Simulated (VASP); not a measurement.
# Zone-centre vibrations of In₂O₃

In₂O₃ (space group R3̄c, No. 167), with a = 5.469 Å and c = 14.387 Å. Zone-centre modes computed with LDA in VASP, at the computed lattice constants. Each line is drawn with a width of 12 cm⁻¹, chosen for the plot; the lines are those of transverse modes, and the longitudinal ones of polar modes lie higher.

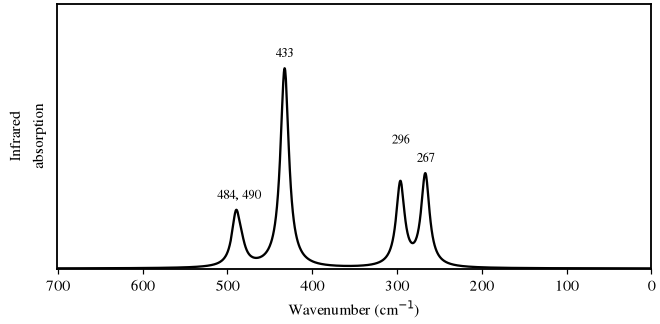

The primitive cell has ten atoms, so there are 27 optical modes at the zone centre; they fall on 18 frequencies. In the infrared spectrum the mode at 432.5 cm⁻¹ stands out.

Run time: 15 min on 8 MPI ranks of AMD EPYC 9R45 (Zen 5), shared host (VASP, DFPT phonons and dielectric response, LDA, In2O3, 10 atoms, k-mesh 6×6×6, cutoff 560 eV).
